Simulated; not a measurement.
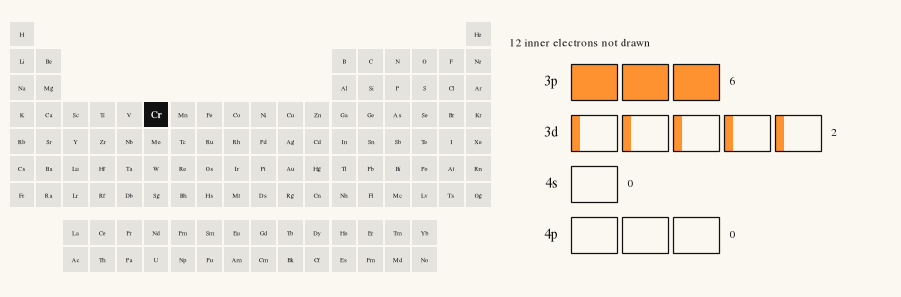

**Figure 1.** Left, the place of chromium in the periodic table; right, the outer shells as the input fills them: a box for each of the 2l + 1 orbitals, shaded by the share of the shell that is filled, with the electron count at the right.

## Atomic calculation, with input and output: Cr⁴⁺

- system: the Cr⁴⁺ ion in the configuration [Ar] 3d2 (high spin).
- method: non-relativistic Kohn-Sham, SCAN, spin-polarised, spherical densities, point nucleus (the in-house radial solver)

**The input**
```
Z 24
configuration [Ar] 3d2 4s0 4p0
relativity non-relativistic
functional scan,scan
spin polarised
nucleus point
```

Energies in input and log are in hartree, lengths in bohr.

Hardware: 1 CPU thread, shared host.

**Log**
```
1s      1   1.0000        -217.46834640
2s      1   1.0000         -26.83371199
2p      1   3.0000         -23.09339430
3s      1   1.0000          -4.98495935
3p      1   3.0000          -3.90130097
3d      1   2.0000          -2.17629558
4s      1   0.0000          -1.44743786
4p      1   0.0000          -1.18093436
1s      2   1.0000        -217.46877683
2s      2   1.0000         -26.77799596
2p      2   3.0000         -23.05245357
3s      2   1.0000          -4.85864157
3p      2   3.0000          -3.77755516
3d      2   0.0000          -2.04976864
4s      2   0.0000          -1.35128294
4p      2   0.0000          -1.09600928
Etot -1040.6355532665077
Ekin 1039.8694651988735
Encl -2427.606518938892
Eh 394.03315240029804
Exc -46.93165192678738
err 8.90730859566819e-07
it 13
```

**Orbitals**

```tsv
orbital	occupation	energy (eV)	⟨r⟩ (bohr)	outer maximum (bohr)
1s down	1	−5917.6	0.06421	0.0423
1s up	1	−5917.6	0.06421	0.0423
2s up	1	−730.183	0.2954	0.246
2s down	1	−728.666	0.2949	0.246
2p up	3	−628.403	0.2609	0.199
2p down	3	−627.289	0.2604	0.199
3s up	1	−135.648	0.8808	0.774
3s down	1	−132.210	0.8845	0.775
3p up	3	−106.160	0.9174	0.786
3p down	3	−102.793	0.9219	0.787
3d up	2	−59.220	1.010	0.764
```

**Slater integrals of the outer shells (hartree)**

```
 integral   value
F0(3d,3d)  0.9040
F2(3d,3d)  0.4349
F4(3d,3d)  0.2741
F0(3d,3p)  0.9387
F2(3d,3p)  0.4567
G1(3d,3p)  0.5625
G3(3d,3p)  0.3464
F0(3d,3s)  0.9562
G2(3d,3s)  0.4325
F0(3d,2p)  1.2265
F2(3d,2p)  0.2416
G1(3d,2p)  0.1785
G3(3d,2p)  0.1012
F0(3d,4s)  0.4977
```

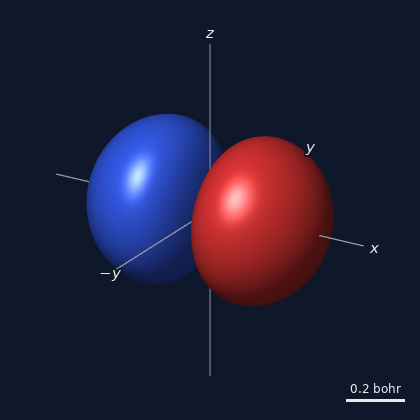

**Figure 2.** One occupied orbital of up spin is shown. The surface of constant |ψ| that holds about 85 % of the electron is drawn, red where ψ is positive and blue where it is negative. The radial function comes from the spherical calculation and is multiplied by a real spherical harmonic; the overall sign is chosen so that the largest lobe of P(r) is positive. It is 2p(x) of up spin. It has the nodal plane yz and no radial node. The maximum of P² lies at 0.199 bohr, ⟨r⟩ = 0.261 bohr, 90 % of the charge lies within 0.428 bohr, and the eigenvalue is −628.4 eV, with 3 electrons in the shell for this spin.

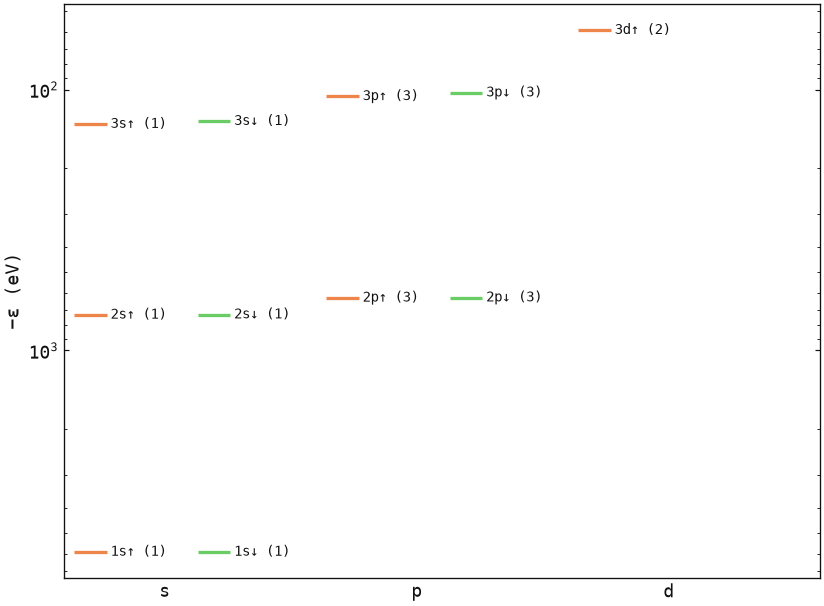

**Figure 3.** All occupied levels, on a logarithmic scale of binding energy, are drawn by angular momentum (occupations in brackets, up spins at the left of each column and down spins at the right). The highest occupied level is 3d up at −59.2 eV. The highest 5 occupied levels, from the top down, are 3d up (−59.2 eV), 3p down (−102.8 eV), 3p up (−106.2 eV), 3s down (−132.2 eV), 3s up (−135.6 eV). The largest exchange splitting (down less up) among the shells drawn in both spins is that of 3s, 3.44 eV. The semi-empirical ionisation energy (NIST) is 69.5 eV; minus the highest level, 59.2 eV, lies 15 % below it, as is usual for a semilocal functional, whose potential decays too fast.

**Key numbers**

| quantity | value |
| --- | --- |
| outcome | converged |
| total energy | −1040.6356 hartree |
| kinetic energy | 1039.8695 hartree |
| electron–nucleus energy | −2427.6065 hartree |
| Hartree energy | 394.033152 hartree |
| exchange–correlation energy | −46.931652 hartree |
| radius at density 0.001 e/bohr³ | 2.52 bohr |
| SCF iterations | 13 |

Time and hardware: the run behind this took 0.18 s of wall time on one thread (processor not recorded).
